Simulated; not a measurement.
Run report: YSe, geometry relaxation (part 1 of 2)

YSe (C2/m, 4 atoms in the cell), computed with DFT PBE+D3(BJ), scalar-relativistic, plane waves, PAW, no spin polarisation.

The structure was made by swapping elements on the sites of another compound; it need not be a known phase. It belongs to a series of runs on one base structure; here: Bi -> Y on all its sites, cell and atoms relaxed. Figures and captions count atoms from 1; the log counts them from 0 in places.

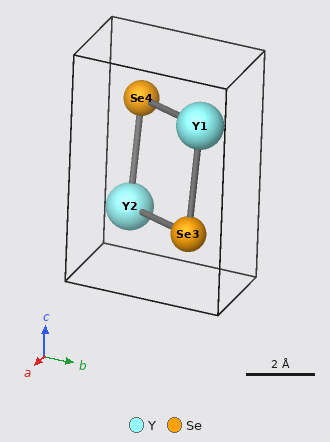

Figure 1. The structure as given in the input (ball-and-stick view of the cell of the calculation, seen slightly off an axis; atoms are numbered from 1 in the order of the input).

### Input file
```yaml
crystal:
  lattice:
    - [3.3570291104, -3.3342520407, -0.0685673786]
    - [3.3570291104, 3.3342520407, -0.0685673786]
    - [-1.3670813515, 0.0, 6.6094002674]
  atoms:
    - { symbol: "Y", position: [0.7870303686, 0.7870303686, 0.7698511516] }
    - { symbol: "Y", position: [0.2129696314, 0.2129696314, 0.2301488484] }
    - { symbol: Se, position: [0.7221509516, 0.7221509516, 0.2708364232] }
    - { symbol: Se, position: [0.2778490484, 0.2778490484, 0.7291635768] }
basis:
  ecutwfc: 420
kpoints:
  mp_grid: { grid: [4, 4, 4] }
hamiltonian:
  xc: pbe
  dispersion: d3bj
scf:
  occupations: { method: gaussian, width: 0.1 }
output:
  forces: true
  stress: true
  eigenvalues: true
relax:
  adjacent_minimum: "off"
  f_tol: 0.05
  max_steps: 60
  cell: { stress_tol: 0.5 }
```

Launch command:
```bash
dft run input.yaml --threads 1 --pin off --max-ram 2560MiB --backend cpu --events-out ev --progress --plain --runs-dir out
```

### What the program printed
```
Engine: dft, x86_64-unknown-linux-gnu
Pseudopotentials: kind: paw
Pseudopotential: Y, paw, valence charge 11, recommended cutoff 420 eV (normal), Y.paw
Pseudopotential: Se, paw, valence charge 16, recommended cutoff 420 eV (normal), Se.paw
Functional definition: PBE
  parameter kappa = 0.804
  parameter beta = 0.06672455060314922
  exchange = pbe_x(kappa = kappa, mu = beta*pi^2/3)
  correlation = pbe_c(beta = beta)
Crystal: 4 atoms, lattice volume = 147.335 Å³
Basis set: ecut = 420 eV, 2859 PW (Γ), exchange–correlation on 64×64×96 points (8 copies of the dense FFT grid, shifted against one another)
Bands: 33, of which v1, the nominal top of the filled ones, is band 27 counted from 1 (26 counted from 0)
Symmetry: 4 space group operations
Space group: C2/m (ITA 12), of the structure as read, at distance tolerance 5.3e-5 Å
k-points: 24 of 64
Non-local potential: Y, projectors of the file, l = 0: 3, l = 1: 2, l = 2: 2, l = 3: 1
Non-local potential: Se, projectors of the file, l = 0: 2, l = 1: 2, l = 2: 3, l = 3: 1
PAW form: soft (Blöchl's): semilocal exchange-correlation on the pseudo side does not see the compensation charge
PAW one-centre angular grid: Y, 590 points (default); XC on 64 Gauss nodes
PAW one-centre angular grid: Se, 590 points (default); XC on 64 Gauss nodes
Initial density: superposition of atomic densities (neutral atoms: chi_scale 0, normalization atom), corrected by the library's trained network
Initial wavefunctions: pseudopotential atomic-orbital guess
Functional: x = pbe(κ = 0.804, μ = 0.2195149727645171), c = pbe(β = 0.06672455060314922)
SCF iter   1: F=—  HF=-18640.500920 eV  |F-HF|=—  |Δ(HF+E_count)|=         —  Δρ=2.15e-3  dr2=9.02e-3  ethr=1.77e-3  ⟨swp⟩=4.9  Hψ=2911  notcnv=0
preconditioner: auto → Kerker (q_TF=auto, 2.308 Å⁻¹)  [metal: Δε(μ)=0.042 eV  Ē_g=4.017 eV  σ=0.100 eV  W_gap=0.23  n_scr=30 (ndim 8)  ℏωp=11.4 eV  f_vac=0.000  D(μ)=3.40/eV (n_scr^D=22)]
SCF iter   2: F=—  HF=-18640.501144 eV  |F-HF|=—  |Δ(HF+E_count)|=   2.24e-4  Δρ=1.37e-3  dr2=4.15e-3  ethr=1.67e-5  ⟨swp⟩=1.2  Hψ=1022  notcnv=0
SCF iter   3: F=—  HF=-18640.501357 eV  |F-HF|=—  |Δ(HF+E_count)|=   2.14e-4  Δρ=2.87e-4  dr2=2.36e-4  ethr=7.68e-6  ⟨swp⟩=2.1  Hψ=966  notcnv=0
SCF iter   4: F=—  HF=-18640.501351 eV  |F-HF|=—  |Δ(HF+E_count)|=   6.60e-6  Δρ=1.57e-4  dr2=5.16e-5  ethr=4.37e-7  ⟨swp⟩=2.0  Hψ=1426  notcnv=0
SCF iter   5: F=—  HF=-18640.501322 eV  |F-HF|=—  |Δ(HF+E_count)|=   2.92e-5  Δρ=6.00e-5  dr2=7.92e-6  ethr=9.56e-8  ⟨swp⟩=2.2  Hψ=1395  notcnv=0
SCF iter   6: F=—  HF=-18640.501326 eV  |F-HF|=—  |Δ(HF+E_count)|=   4.22e-6  Δρ=1.37e-5  dr2=5.30e-7  ethr=1.47e-8  ⟨swp⟩=2.0  Hψ=946  notcnv=0
SCF iter   7: F=-18640.501326 eV  HF=-18640.501326 eV  |F-HF|=7.10e-9  |Δ(HF+E_count)|=   1.10e-7  Δρ=3.54e-6  dr2=2.85e-8  ethr=1.85e-10  ⟨swp⟩=7.5  Hψ=3139  notcnv=0
SCF 1 converged in 7 iterations: F = -18640.501326 eV  dr2 = 2.85e-8
  greatest PAW one-centre occupation: 1.000 electrons in one spin orbital (limit 2), on the Se atom at site 3 (counted from 0), in its partial waves of l = 2
relax step   1: F+E_penalty+E_count = -18640.50132598 eV  Δ(F+E_penalty+E_count) = +0.000e0 eV  max|allowed force component| = 3.351e-1 eV/Å  Δτ_max = 0.0000 Å  P = -12.864 GPa  Ω = 147.335 Å³  (7 SCF iters, dr2 threshold 1.00e-7 eV, accepted)
Crystal: 4 atoms, lattice volume = 129.086 Å³
Basis set: ecut = 420 eV, 2527 PW (Γ), exchange–correlation on 64×64×96 points (8 copies of the dense FFT grid, shifted against one another)
Initial density: handed on by an earlier stage of this run
Initial wavefunctions: those handed on with the density
iter 1 solved again at ethr=3.22e-4 eV; its pass at ethr=3.10e-3 eV (dr2=1.74e-1 eV) is discarded
SCF iter   1: F=—  HF=-18642.064284 eV  |F-HF|=—  |Δ(HF+E_count)|=         —  Δρ=7.58e-3  dr2=1.72e-1  ethr=3.22e-4  ⟨swp⟩=1.0  Hψ=4023  notcnv=0
preconditioner: auto → Kerker (q_TF=auto, 2.359 Å⁻¹)  [metal: Δε(μ)=0.079 eV  Ē_g=6.616 eV  σ=0.100 eV  W_gap=0.42  n_scr=30 (ndim 8)  ℏωp=13.9 eV  f_vac=0.000  D(μ)=2.71/eV (n_scr^D=14)]
SCF iter   2: F=—  HF=-18642.025919 eV  |F-HF|=—  |Δ(HF+E_count)|=   3.84e-2  Δρ=3.54e-3  dr2=4.02e-2  ethr=3.19e-4  ⟨swp⟩=2.0  Hψ=1054  notcnv=0
SCF iter   3: F=—  HF=-18642.013529 eV  |F-HF|=—  |Δ(HF+E_count)|=   1.24e-2  Δρ=1.13e-3  dr2=2.57e-3  ethr=7.44e-5  ⟨swp⟩=2.9  Hψ=1482  notcnv=0
SCF iter   4: F=—  HF=-18642.012711 eV  |F-HF|=—  |Δ(HF+E_count)|=   8.18e-4  Δρ=6.14e-4  dr2=5.61e-4  ethr=4.75e-6  ⟨swp⟩=2.0  Hψ=1514  notcnv=0
SCF iter   5: F=—  HF=-18642.012674 eV  |F-HF|=—  |Δ(HF+E_count)|=   3.78e-5  Δρ=1.40e-4  dr2=4.30e-5  ethr=1.04e-6  ⟨swp⟩=1.9  Hψ=885  notcnv=0
SCF iter   6: F=—  HF=-18642.012680 eV  |F-HF|=—  |Δ(HF+E_count)|=   6.67e-6  Δρ=3.07e-5  dr2=2.25e-6  ethr=7.97e-8  ⟨swp⟩=3.0  Hψ=1504  notcnv=0
SCF iter   7: F=-18642.012681 eV  HF=-18642.012681 eV  |F-HF|=2.74e-9  |Δ(HF+E_count)|=   9.63e-7  Δρ=9.55e-6  dr2=2.63e-7  ethr=7.41e-10  ⟨swp⟩=7.0  Hψ=3530  notcnv=0
SCF 2 converged in 7 iterations: F = -18642.012681 eV  dr2 = 2.63e-7
relax step   2: F+E_penalty+E_count = -18642.01268120 eV  Δ(F+E_penalty+E_count) = -1.511e0 eV  max|allowed force component| = 3.221e-1 eV/Å  Δτ_max = 0.0316 Å  P = -12.327 GPa  Ω = 129.086 Å³  energy of the carried Pulay correction = +4.077e-4 eV  (7 SCF iters, dr2 threshold 4.00e-7 eV, accepted)
Crystal: 4 atoms, lattice volume = 113.740 Å³
Basis set: ecut = 420 eV, 2225 PW (Γ), exchange–correlation on 64×64×96 points (8 copies of the dense FFT grid, shifted against one another)
iter 1 solved again at ethr=2.48e-4 eV; its pass at ethr=3.10e-3 eV (dr2=1.34e-1 eV) is discarded
SCF iter   1: F=—  HF=-18643.239642 eV  |F-HF|=—  |Δ(HF+E_count)|=         —  Δρ=7.51e-3  dr2=1.33e-1  ethr=2.48e-4  ⟨swp⟩=1.0  Hψ=4097  notcnv=0
preconditioner: auto → Kerker (q_TF=auto, 2.410 Å⁻¹)  [metal: Δε(μ)=0.088 eV  Ē_g=7.248 eV  σ=0.100 eV  W_gap=0.40  n_scr=30 (ndim 8)  ℏωp=14.8 eV  f_vac=0.000  D(μ)=2.12/eV (n_scr^D=10)]
SCF iter   2: F=—  HF=-18643.209989 eV  |F-HF|=—  |Δ(HF+E_count)|=   2.97e-2  Δρ=3.87e-3  dr2=3.77e-2  ethr=2.46e-4  ⟨swp⟩=2.0  Hψ=1065  notcnv=0
SCF iter   3: F=—  HF=-18643.198358 eV  |F-HF|=—  |Δ(HF+E_count)|=   1.16e-2  Δρ=1.07e-3  dr2=2.16e-3  ethr=6.98e-5  ⟨swp⟩=2.7  Hψ=1506  notcnv=0
SCF iter   4: F=—  HF=-18643.197447 eV  |F-HF|=—  |Δ(HF+E_count)|=   9.11e-4  Δρ=5.83e-4  dr2=5.40e-4  ethr=4.00e-6  ⟨swp⟩=2.0  Hψ=1442  notcnv=0
SCF iter   5: F=—  HF=-18643.197387 eV  |F-HF|=—  |Δ(HF+E_count)|=   6.05e-5  Δρ=1.28e-4  dr2=4.03e-5  ethr=9.99e-7  ⟨swp⟩=2.0  Hψ=900  notcnv=0
SCF iter   6: F=—  HF=-18643.197395 eV  |F-HF|=—  |Δ(HF+E_count)|=   8.66e-6  Δρ=2.80e-5  dr2=1.68e-6  ethr=7.45e-8  ⟨swp⟩=2.2  Hψ=1148  notcnv=0
SCF iter   7: F=-18643.197396 eV  HF=-18643.197396 eV  |F-HF|=3.61e-8  |Δ(HF+E_count)|=   2.54e-7  Δρ=8.73e-6  dr2=1.86e-7  ethr=7.41e-10  ⟨swp⟩=6.2  Hψ=3403  notcnv=0
SCF 3 converged in 7 iterations: F = -18643.197396 eV  dr2 = 1.86e-7
relax step   3: F+E_penalty+E_count = -18643.19739571 eV  Δ(F+E_penalty+E_count) = -1.185e0 eV  max|allowed force component| = 2.181e-1 eV/Å  Δτ_max = 0.0391 Å  P = -10.170 GPa  Ω = 113.740 Å³  energy of the carried Pulay correction = +7.948e-4 eV  (7 SCF iters, dr2 threshold 4.00e-7 eV, accepted)
Crystal: 4 atoms, lattice volume = 101.133 Å³
Basis set: ecut = 420 eV, 1953 PW (Γ), exchange–correlation on 64×64×96 points (8 copies of the dense FFT grid, shifted against one another)
iter 1 solved again at ethr=1.68e-4 eV; its pass at ethr=3.10e-3 eV (dr2=9.09e-2 eV) is discarded
SCF iter   1: F=—  HF=-18643.989871 eV  |F-HF|=—  |Δ(HF+E_count)|=         —  Δρ=7.53e-3  dr2=9.09e-2  ethr=1.68e-4  ⟨swp⟩=1.0  Hψ=4094  notcnv=0
preconditioner: auto → Kerker (q_TF=auto, 2.457 Å⁻¹)  [metal: Δε(μ)=0.108 eV  Ē_g=7.774 eV  σ=0.100 eV  W_gap=0.46  n_scr=26 (ndim 8)  ℏωp=15.7 eV  f_vac=0.000  D(μ)=2.59/eV (n_scr^D=16)]
SCF iter   2: F=—  HF=-18643.968836 eV  |F-HF|=—  |Δ(HF+E_count)|=   2.10e-2  Δρ=4.10e-3  dr2=2.76e-2  ethr=1.68e-4  ⟨swp⟩=2.0  Hψ=1046  notcnv=0
SCF iter   3: F=—  HF=-18643.959796 eV  |F-HF|=—  |Δ(HF+E_count)|=   9.04e-3  Δρ=9.53e-4  dr2=1.15e-3  ethr=5.11e-5  ⟨swp⟩=3.0  Hψ=1560  notcnv=0
SCF iter   4: F=—  HF=-18643.959390 eV  |F-HF|=—  |Δ(HF+E_count)|=   4.06e-4  Δρ=4.97e-4  dr2=2.87e-4  ethr=2.13e-6  ⟨swp⟩=2.0  Hψ=1442  notcnv=0
SCF iter   5: F=—  HF=-18643.959359 eV  |F-HF|=—  |Δ(HF+E_count)|=   3.11e-5  Δρ=1.19e-4  dr2=2.36e-5  ethr=5.31e-7  ⟨swp⟩=2.8  Hψ=1054  notcnv=0
SCF iter   6: F=—  HF=-18643.959359 eV  |F-HF|=—  |Δ(HF+E_count)|=   3.91e-7  Δρ=2.43e-5  dr2=6.90e-7  ethr=4.37e-8  ⟨swp⟩=2.6  Hψ=1151  notcnv=0
SCF iter   7: F=-18643.959360 eV  HF=-18643.959360 eV  |F-HF|=2.37e-8  |Δ(HF+E_count)|=   1.98e-7  Δρ=6.78e-6  dr2=4.86e-8  ethr=7.41e-10  ⟨swp⟩=5.8  Hψ=3237  notcnv=0
SCF 4 converged in 7 iterations: F = -18643.959360 eV  dr2 = 4.86e-8
relax step   4: F+E_penalty+E_count = -18643.95935955 eV  Δ(F+E_penalty+E_count) = -7.620e-1 eV  max|allowed force component| = 2.143e-1 eV/Å  Δτ_max = 0.0525 Å  P = -5.786 GPa  Ω = 101.133 Å³  energy of the carried Pulay correction = +1.149e-3 eV  (7 SCF iters, dr2 threshold 4.00e-7 eV, accepted)
Crystal: 4 atoms, lattice volume = 94.997 Å³
Basis set: ecut = 420 eV, 1867 PW (Γ), exchange–correlation on 64×64×96 points (8 copies of the dense FFT grid, shifted against one another)
iter 1 solved again at ethr=1.36e-3 eV; its pass at ethr=3.10e-3 eV (dr2=7.36e-1 eV) is discarded
SCF iter   1: F=—  HF=-18644.440615 eV  |F-HF|=—  |Δ(HF+E_count)|=         —  Δρ=1.39e-2  dr2=7.39e-1  ethr=1.36e-3  ⟨swp⟩=1.1  Hψ=4457  notcnv=0
preconditioner: auto → Kerker (q_TF=auto, 2.483 Å⁻¹)  [metal: Δε(μ)=0.041 eV  Ē_g=8.108 eV  σ=0.100 eV  W_gap=0.22  n_scr=26 (ndim 8)  ℏωp=16.2 eV  f_vac=0.000  D(μ)=1.46/eV (n_scr^D=6)]
SCF iter   2: F=—  HF=-18644.332243 eV  |F-HF|=—  |Δ(HF+E_count)|=   1.08e-1  Δρ=8.34e-3  dr2=3.32e-1  ethr=1.36e-3  ⟨swp⟩=2.0  Hψ=932  notcnv=0
SCF iter   3: F=—  HF=-18644.249469 eV  |F-HF|=—  |Δ(HF+E_count)|=   8.28e-2  Δρ=2.14e-3  dr2=1.30e-2  ethr=6.15e-4  ⟨swp⟩=2.5  Hψ=1133  notcnv=0
SCF iter   4: F=—  HF=-18644.246865 eV  |F-HF|=—  |Δ(HF+E_count)|=   2.60e-3  Δρ=1.02e-3  dr2=2.43e-3  ethr=2.40e-5  ⟨swp⟩=2.0  Hψ=1461  notcnv=0
SCF iter   5: F=—  HF=-18644.245724 eV  |F-HF|=—  |Δ(HF+E_count)|=   1.14e-3  Δρ=4.48e-4  dr2=2.81e-4  ethr=4.50e-6  ⟨swp⟩=2.0  Hψ=1440  notcnv=0
SCF iter   6: F=—  HF=-18644.245784 eV  |F-HF|=—  |Δ(HF+E_count)|=   5.97e-5  Δρ=1.13e-4  dr2=1.10e-5  ethr=5.21e-7  ⟨swp⟩=2.0  Hψ=960  notcnv=0
SCF iter   7: F=—  HF=-18644.245789 eV  |F-HF|=—  |Δ(HF+E_count)|=   4.34e-6  Δρ=3.04e-5  dr2=9.50e-7  ethr=2.03e-8  ⟨swp⟩=3.0  Hψ=1436  notcnv=0
SCF iter   8: F=-18644.245789 eV  HF=-18644.245789 eV  |F-HF|=4.21e-8  |Δ(HF+E_count)|=   7.35e-7  Δρ=8.44e-6  dr2=6.48e-8  ethr=7.41e-10  ⟨swp⟩=5.8  Hψ=3191  notcnv=0
SCF 5 converged in 8 iterations: F = -18644.245789 eV  dr2 = 6.48e-8
relax step   5: F+E_penalty+E_count = -18644.24578931 eV  Δ(F+E_penalty+E_count) = -2.864e-1 eV  max|allowed force component| = 2.878e-1 eV/Å  Δτ_max = 0.1636 Å  P = -1.925 GPa  Ω = 94.997 Å³  energy of the carried Pulay correction = +1.334e-3 eV  (8 SCF iters, dr2 threshold 4.00e-7 eV, accepted)
Crystal: 4 atoms, lattice volume = 91.739 Å³
Basis set: ecut = 420 eV, 1823 PW (Γ), exchange–correlation on 64×64×96 points (8 copies of the dense FFT grid, shifted against one another)
iter 1 solved again at ethr=1.31e-3 eV; its pass at ethr=3.10e-3 eV (dr2=7.06e-1 eV) is discarded
SCF iter   1: F=—  HF=-18644.537497 eV  |F-HF|=—  |Δ(HF+E_count)|=         —  Δρ=1.90e-2  dr2=7.07e-1  ethr=1.31e-3  ⟨swp⟩=1.2  Hψ=4554  notcnv=0
preconditioner: auto → Kerker (q_TF=auto, 2.498 Å⁻¹)  [metal: Δε(μ)=0.087 eV  Ē_g=8.421 eV  σ=0.100 eV  W_gap=0.46  n_scr=28 (ndim 8)  ℏωp=16.4 eV  f_vac=0.000  D(μ)=0.93/eV (n_scr^D=2)]
SCF iter   2: F=—  HF=-18644.408124 eV  |F-HF|=—  |Δ(HF+E_count)|=   1.29e-1  Δρ=1.07e-2  dr2=2.94e-1  ethr=1.31e-3  ⟨swp⟩=2.1  Hψ=935  notcnv=0
SCF iter   3: F=—  HF=-18644.327739 eV  |F-HF|=—  |Δ(HF+E_count)|=   8.04e-2  Δρ=2.35e-3  dr2=1.45e-2  ethr=5.45e-4  ⟨swp⟩=3.0  Hψ=1223  notcnv=0  defer=1
SCF iter   4: F=—  HF=-18644.324720 eV  |F-HF|=—  |Δ(HF+E_count)|=   3.02e-3  Δρ=7.54e-4  dr2=1.58e-3  ethr=2.69e-5  ⟨swp⟩=2.0  Hψ=1457  notcnv=0  defer=2
SCF iter   5: F=—  HF=-18644.323730 eV  |F-HF|=—  |Δ(HF+E_count)|=   9.90e-4  Δρ=4.05e-4  dr2=2.83e-4  ethr=2.92e-6  ⟨swp⟩=2.0  Hψ=1440  notcnv=0  defer=2
SCF iter   6: F=—  HF=-18644.323778 eV  |F-HF|=—  |Δ(HF+E_count)|=   4.73e-5  Δρ=1.21e-4  dr2=1.24e-5  ethr=5.25e-7  ⟨swp⟩=2.1  Hψ=1010  notcnv=0  defer=2
SCF iter   7: F=—  HF=-18644.323779 eV  |F-HF|=—  |Δ(HF+E_count)|=   1.44e-6  Δρ=3.27e-5  dr2=1.39e-6  ethr=2.29e-8  ⟨swp⟩=2.0  Hψ=959  notcnv=0  defer=2
SCF iter   8: F=-18644.323779 eV  HF=-18644.323779 eV  |F-HF|=1.45e-8  |Δ(HF+E_count)|=   4.74e-7  Δρ=9.04e-6  dr2=9.83e-8  ethr=7.41e-10  ⟨swp⟩=7.0  Hψ=3441  notcnv=0
SCF 6 converged in 8 iterations: F = -18644.323779 eV  dr2 = 9.83e-8
relax step   6: F+E_penalty+E_count = -18644.32377949 eV  Δ(F+E_penalty+E_count) = -7.799e-2 eV  max|allowed force component| = 3.405e-1 eV/Å  Δτ_max = 0.1947 Å  P = +0.813 GPa  Ω = 91.739 Å³  energy of the carried Pulay correction = +1.437e-3 eV  (8 SCF iters, dr2 threshold 4.00e-7 eV, accepted)
Crystal: 4 atoms, lattice volume = 92.747 Å³
Basis set: ecut = 420 eV, 1843 PW (Γ), exchange–correlation on 64×64×96 points (8 copies of the dense FFT grid, shifted against one another)
iter 1 solved again at ethr=2.02e-4 eV; its pass at ethr=3.10e-3 eV (dr2=1.09e-1 eV) is discarded
SCF iter   1: F=—  HF=-18644.386073 eV  |F-HF|=—  |Δ(HF+E_count)|=         —  Δρ=9.44e-3  dr2=1.08e-1  ethr=2.02e-4  ⟨swp⟩=1.1  Hψ=3979  notcnv=0
preconditioner: auto → Kerker (q_TF=auto, 2.493 Å⁻¹)  [metal: Δε(μ)=0.089 eV  Ē_g=8.440 eV  σ=0.100 eV  W_gap=0.46  n_scr=28 (ndim 8)  ℏωp=16.4 eV  f_vac=0.000  D(μ)=0.88/eV (n_scr^D=2)]
SCF iter   2: F=—  HF=-18644.361711 eV  |F-HF|=—  |Δ(HF+E_count)|=   2.44e-2  Δρ=5.02e-3  dr2=3.75e-2  ethr=2.01e-4  ⟨swp⟩=2.0  Hψ=886  notcnv=0
SCF iter   3: F=—  HF=-18644.350876 eV  |F-HF|=—  |Δ(HF+E_count)|=   1.08e-2  Δρ=8.39e-4  dr2=1.37e-3  ethr=6.95e-5  ⟨swp⟩=3.4  Hψ=1570  notcnv=0
SCF iter   4: F=—  HF=-18644.350672 eV  |F-HF|=—  |Δ(HF+E_count)|=   2.04e-4  Δρ=2.05e-4  dr2=1.33e-4  ethr=2.53e-6  ⟨swp⟩=2.0  Hψ=957  notcnv=0
SCF iter   5: F=—  HF=-18644.350665 eV  |F-HF|=—  |Δ(HF+E_count)|=   7.07e-6  Δρ=1.05e-4  dr2=2.01e-5  ethr=2.46e-7  ⟨swp⟩=2.0  Hψ=1450  notcnv=0
SCF iter   6: F=—  HF=-18644.350650 eV  |F-HF|=—  |Δ(HF+E_count)|=   1.43e-5  Δρ=5.25e-5  dr2=2.51e-6  ethr=3.72e-8  ⟨swp⟩=2.0  Hψ=1440  notcnv=0
SCF iter   7: F=-18644.350650 eV  HF=-18644.350650 eV  |F-HF|=9.09e-8  |Δ(HF+E_count)|=   2.76e-7  Δρ=1.14e-5  dr2=2.75e-7  ethr=7.41e-10  ⟨swp⟩=7.5  Hψ=3767  notcnv=0
SCF 7 converged in 7 iterations: F = -18644.350650 eV  dr2 = 2.75e-7
```

The PBE+D3(BJ) cell relaxation behind this (4 atoms in its input) took 36 s (wall time) on one thread of Intel Xeon Platinum 8488C (Sapphire Rapids), with a peak memory of 0.5 GiB. The host was shared, and the program was a development build.
